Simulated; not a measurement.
# Trans-NiCl2(NCMe)2 (C₄H₆Cl₂N₂Ni): single points with varied inputs

Aim: run trans-NiCl2(NCMe)2 (C₄H₆Cl₂N₂Ni) under a spread of inputs, and see what each costs and gives.

Computed with an electronic-structure code, Gaussian basis. Level: the settings change from run to run.

### 1 The geometry

An earlier B3LYP-D4/def2-SVP relaxation fixed the geometry.

15 atoms, charge 0, spin multiplicity 1.

Atoms are counted from 1 here; the program's logs count them from 0.

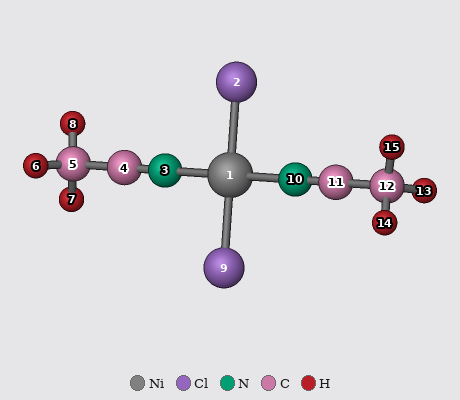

The structure; nickel grey, chlorine purple, nitrogen teal, carbon pink, hydrogen red; atoms are numbered from 1 in the order of the file.

As a file:

```mol
C4H6Cl2N2Ni
  3D, bonds by distance, orders not assigned

 15 14  0  0  0  0  0  0  0  0999 V2000
   -0.0021   -0.0000   -0.0035 Ni  0  0
    2.1939    0.0101    0.0148 Cl  0  0
   -0.0098    1.8450   -0.0022 N   0  0
   -0.0124    2.9963   -0.0019 C   0  0
   -0.0147    4.4489   -0.0029 C   0  0
   -0.1277    4.8232    1.0259 H   0  0
   -0.8517    4.8236   -0.6113 H   0  0
    0.9318    4.8269   -0.4180 H   0  0
   -2.1979   -0.0101   -0.0215 Cl  0  0
    0.0064   -1.8450   -0.0034 N   0  0
    0.0112   -2.9963    0.0003 C   0  0
    0.0173   -4.4489    0.0063 C   0  0
   -0.0260   -4.8271   -1.0263 H   0  0
   -0.8553   -4.8266    0.5603 H   0  0
    0.9370   -4.8199    0.4834 H   0  0
  1  2  8  0
  1  3  8  0
  1  9  8  0
  1 10  8  0
  3  4  8  0
  4  5  8  0
  5  6  8  0
  5  7  8  0
  5  8  8  0
 10 11  8  0
 11 12  8  0
 12 13  8  0
 12 14  8  0
 12 15  8  0
M  END
```

### 2 SPW92/def2-TZVP

This run has charge -1, multiplicity 2, coordinates scaled by 0.96.

in.yaml reads:

```yaml
crystal:
  periodic: [false, false, false]
  atoms:
    - {symbol: Ni, position_ang: [-0.001976, -0.000012, -0.003341]}
    - {symbol: Cl, position_ang: [2.106135, 0.009717, 0.014205]}
    - {symbol: N, position_ang: [-0.009434, 1.771164, -0.002082]}
    - {symbol: C, position_ang: [-0.011915, 2.876460, -0.001811]}
    - {symbol: C, position_ang: [-0.014129, 4.270928, -0.002794]}
    - {symbol: H, position_ang: [-0.122595, 4.630260, 0.984886]}
    - {symbol: H, position_ang: [-0.817634, 4.630636, -0.586860]}
    - {symbol: H, position_ang: [0.894494, 4.633856, -0.401277]}
    - {symbol: Cl, position_ang: [-2.109948, -0.009742, -0.020685]}
    - {symbol: N, position_ang: [0.006182, -1.771183, -0.003291]}
    - {symbol: C, position_ang: [0.010796, -2.876466, 0.000253]}
    - {symbol: C, position_ang: [0.016608, -4.270912, 0.006072]}
    - {symbol: H, position_ang: [-0.024957, -4.634060, -0.985286]}
    - {symbol: H, position_ang: [-0.821109, -4.633563, 0.537915]}
    - {symbol: H, position_ang: [0.899481, -4.627092, 0.464087]}
basis:
  gaussian: {orbitals: def2-TZVP}
total_charge: -1
magnetization: {spin_polarized: true, initial_magnetization: 1}
hamiltonian: {xc: {name: SPW92}}
scf: {omitted_lower_state_checks: [starts]}
```

On the command line:

```sh
dft run in.yaml --threads 4 --pin off --events-out ev --progress --plain --max-ram 8704MiB
```

Output:

```text
Functional definition: SPW92
  name "SPW92"
  cite "Dirac, Proc. Camb. Phil. Soc. 26, 376 (1930) doi:10.1017/S0305004100016108"
  cite "Slater, Phys. Rev. 81, 385 (1951) doi:10.1103/PhysRev.81.385"
  cite "Perdew & Wang, Phys. Rev. B 45, 13244 (1992) doi:10.1103/PhysRevB.45.13244"
  exchange = slater_x
  correlation = pw_c
these checks for a lower state are left out or cut short: starts
2253 factors; their error is unknown
mean field evaluation 1: about -73066.9924 eV, gradient 1.2e2 eV
mean field evaluation 2: about -72843.2886 eV, gradient 3.3e2 eV
mean field evaluation 4: about -73100.7555 eV, gradient 3.5e1 eV
mean field evaluation 8: about -73105.4234 eV, gradient 4.3e0 eV
mean field evaluation 16: about -73105.4181 eV, gradient 3.4e-2 eV
mean field -73105.41814781 eV, -2686.5745642999 hartree, gradient 2.2e-5 eV, S^2 0.756960; 0 other end points of the search recorded, 0 dependent functions left out
reference -73105.41820354 eV, -2686.5745663479 hartree; 54, 53 occupied and 287, 288 virtual orbitals, 2253 factors
Total energy: -73105.41820354 eV, -2686.5745663479 hartree
Checks for a lower state left out: starts
```

Wall time 3.7 s (4 threads of Intel Xeon 6975P-C, shared host); peak memory 0.77 GiB.

⟨S²⟩ 0.757.

### 3 B2GP-PLYP/def2-SVP

This run has charge +1, multiplicity 2.

in.yaml reads:

```yaml
crystal:
  periodic: [false, false, false]
  atoms:
    - {symbol: Ni, position_ang: [-0.002058, -0.000012, -0.003481]}
    - {symbol: Cl, position_ang: [2.193891, 0.010122, 0.014796]}
    - {symbol: N, position_ang: [-0.009827, 1.844962, -0.002169]}
    - {symbol: C, position_ang: [-0.012412, 2.996312, -0.001886]}
    - {symbol: C, position_ang: [-0.014718, 4.448883, -0.002911]}
    - {symbol: H, position_ang: [-0.127704, 4.823188, 1.025923]}
    - {symbol: H, position_ang: [-0.851702, 4.823579, -0.611313]}
    - {symbol: H, position_ang: [0.931765, 4.826933, -0.417997]}
    - {symbol: Cl, position_ang: [-2.197862, -0.010148, -0.021547]}
    - {symbol: N, position_ang: [0.006439, -1.844982, -0.003428]}
    - {symbol: C, position_ang: [0.011246, -2.996319, 0.000264]}
    - {symbol: C, position_ang: [0.017300, -4.448867, 0.006325]}
    - {symbol: H, position_ang: [-0.025996, -4.827146, -1.026340]}
    - {symbol: H, position_ang: [-0.855321, -4.826628, 0.560329]}
    - {symbol: H, position_ang: [0.936959, -4.819888, 0.483424]}
basis:
  gaussian: {orbitals: def2-SVP}
total_charge: 1
magnetization: {spin_polarized: true, initial_magnetization: 1}
hamiltonian: {xc: {name: B2GP-PLYP}}
```

Same command.

Output, cut to the lines that bear on the results:

```text
Functional definition: B2GP-PLYP
  name "B2GP-PLYP"
  cite "Karton, Tarnopolsky, Lamère, Schatz & Martin, J. Phys. Chem. A 112, 12868 (2008) doi:10.1021/jp801805p"
  cite "Becke, Phys. Rev. A 38, 3098 (1988) doi:10.1103/PhysRevA.38.3098"
  cite "Lee, Yang & Parr, Phys. Rev. B 37, 785 (1988) doi:10.1103/PhysRevB.37.785"
[...]
1844 factors; integrals over basis functions are off by at most 1.1e-3 eV
[...]
mean field -73241.86558927 eV, -2691.5889152862 hartree, gradient 2.1e-6 eV, S^2 1.176242; 14 other end points of the search recorded, 0 dependent functions left out
21 core orbitals not correlated: weight in the atoms' cores, before any rotation towards them, 1.000 or more for the frozen orbitals, at most 0.000 for the correlated occupied ones
reference -73241.86575967 eV, -2691.5889215482 hartree; 32, 31 occupied and 128, 129 virtual orbitals, 1844 factors
second order -47.04213140 eV of doubles, -0.00000000 eV of singles
Total energy: -73258.80092697 eV, -2692.2112774675 hartree
```

Wall time 1.8 min (4 threads of Intel Xeon 6975P-C, shared host); peak memory 1.1 GiB.

⟨S²⟩ 1.176. The spin excess of 0.43 shows a contaminated determinant.

### 4 r2SCAN/STO-3G

Set apart from the defaults: D3(BJ) with three-body dispersion, high accuracy.

Edit in.yaml of step 3 so:

```diff
@@ -19,5 +19,6 @@
 basis:
-  gaussian: {orbitals: def2-SVP}
-total_charge: 1
-magnetization: {spin_polarized: true, initial_magnetization: 1}
-hamiltonian: {xc: {name: B2GP-PLYP}}
+  gaussian: {orbitals: STO-3G}
+hamiltonian: {xc: {name: r2SCAN}, dispersion: d3bjatm}
+accuracy: high
+scf: {omitted_lower_state_checks: [starts]}
+output: {forces: true}
```

The command is unchanged.

Output, cut to the lines that bear on the results:

```text
Functional definition: r2SCAN
  name "r2SCAN"
  cite "Furness, Kaplan, Ning, Perdew & Sun, J. Phys. Chem. Lett. 11, 8208 (2020) doi:10.1021/acs.jpclett.0c02405"
  cite "Furness, Kaplan, Ning, Perdew & Sun, J. Phys. Chem. Lett. 11, 9248 (2020) doi:10.1021/acs.jpclett.0c03077"
  parent r2scan
[...]
1466 factors; integrals over basis functions are off by at most 3.5e-8 eV
[...]
mean field -72487.09838607 eV, -2663.8517321681 hartree, gradient 4.0e-8 eV, S^2 0.000000; 0 other end points of the search recorded, 0 dependent functions left out
[...]
reference -72487.09838684 eV, -2663.8517321965 hartree; 53, 53 occupied and 19, 19 virtual orbitals, 1466 factors
Total energy: -72487.22676729 eV, -2663.8564500910 hartree
Atom 0 at    -0.002058    -0.000012    -0.003481 Å, force    -1.907898    -0.008869    -0.016003 eV/Å
[...]
Atom 6 at    -0.851702     4.823579    -0.611313 Å, force    -0.128230     0.121842    -0.108859 eV/Å
Atom 7 at     0.931765     4.826933    -0.417997 Å, force     0.141701     0.089285    -0.072323 eV/Å
Atom 8 at    -2.197862    -0.010148    -0.021547 Å, force     1.630464     0.007972     0.013446 eV/Å
Atom 9 at     0.006439    -1.844982    -0.003428 Å, force     0.098036    11.468697    -0.019659 eV/Å
Atom 10 at     0.011246    -2.996319     0.000264 Å, force     0.047031    -6.485727     0.114175 eV/Å
Atom 11 at     0.017300    -4.448867     0.006325 Å, force    -0.009861    -0.492385    -0.071349 eV/Å
Atom 12 at    -0.025996    -4.827146    -1.026340 Å, force    -0.005624    -0.239149    -0.200722 eV/Å
Atom 13 at    -0.855321    -4.826628     0.560329 Å, force    -0.132395    -0.114323     0.098830 eV/Å
Atom 14 at     0.936959    -4.819888     0.483424 Å, force     0.138876    -0.094905     0.083231 eV/Å
Dipole moment:    -0.107282    -0.000440     0.001912 e Å
Checks for a lower state left out: starts
```

It took 8.5 s on 4 threads of Intel Xeon 6975P-C, shared host.

Largest force 11.469 eV/Å, dipole 0.52 D.

### 5 revPBE0/6-31G

This run has charge +1, multiplicity 2, restricted open-shell orbitals, finite nuclei, D3(BJ) with three-body dispersion.

Edit in.yaml of step 4 so:

```diff
@@ -19,6 +19,6 @@
 basis:
-  gaussian: {orbitals: STO-3G}
-hamiltonian: {xc: {name: r2SCAN}, dispersion: d3bjatm}
-accuracy: high
+  gaussian: {orbitals: 6-31G, nuclear_model: gaussian}
+total_charge: 1
+magnetization: {spin_polarized: false, initial_magnetization: 1}
+hamiltonian: {xc: {name: revPBE0}, dispersion: d3bjatm}
 scf: {omitted_lower_state_checks: [starts]}
-output: {forces: true}
```

The command is unchanged.

Output, cut to the lines that bear on the results:

```text
Functional definition: revPBE0
  name "revPBE0"
  cite "Zhang & Yang, Phys. Rev. Lett. 80, 890 (1998) doi:10.1103/PhysRevLett.80.890"
  cite "Adamo & Barone, J. Chem. Phys. 110, 6158 (1999) doi:10.1063/1.478522"
  cite "Perdew, Burke & Ernzerhof, Phys. Rev. Lett. 77, 3865 (1996) doi:10.1103/PhysRevLett.77.3865"
[...]
1524 factors; integrals over basis functions are off by at most 2.2e-4 eV
[...]
mean field -73288.54709113 eV, -2693.3044288375 hartree, gradient 2.8e-6 eV, S^2 0.750000; 0 other end points of the search recorded, 0 dependent functions left out
reference -73288.54714184 eV, -2693.3044307012 hartree; 53, 52 occupied and 68, 69 virtual orbitals, 1524 factors
Total energy: -73289.41362964 eV, -2693.3362735403 hartree
Checks for a lower state left out: starts
```

It took 8 s on 4 threads of Intel Xeon 6975P-C, shared host.

### 6 All runs side by side

| level | charge | multiplicity | geometry | functions | energy (eV) | time |
| --- | --- | --- | --- | --- | --- | --- |
| SPW92/def2-TZVP | -1 | 2 | scaled | 341 | -73105.418 | 3.7 s |
| B2GP-PLYP/def2-SVP | 1 | 2 | relaxed | 181 | -73258.801 | 1.8 min |
| r2SCAN/STO-3G | 0 | 1 | relaxed | 72 | -72487.227 | 8.5 s |
| revPBE0/6-31G | 1 | 2 | relaxed | 121 | -73289.414 | 8 s |

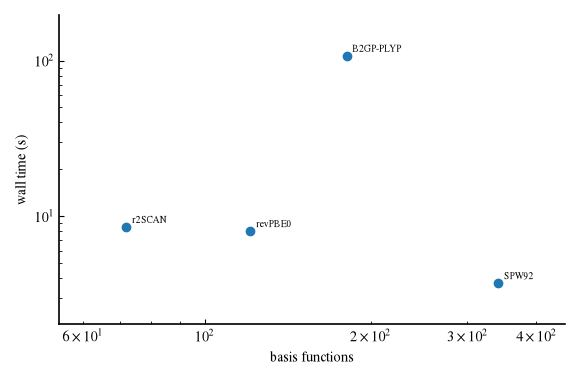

Wall time against the number of basis functions (shared host).

### 7 Summary of results

| quantity | value |
| --- | --- |
| runs | 4 |
| quickest | SPW92/def2-TZVP, 3.7 s |
| slowest | B2GP-PLYP/def2-SVP, 1.8 min |

The runs differ in state or geometry as well as level, so their energies can't be set against each other. Run time spans a factor of 29, from SPW92/def2-TZVP to B2GP-PLYP/def2-SVP. The jobs differ in tasks and options as well as level. At the B3LYP-D4/def2-SVP geometry and in the same state, runs without warnings or point charges leave forces up to 11.47 eV/Å (r2SCAN/STO-3G).
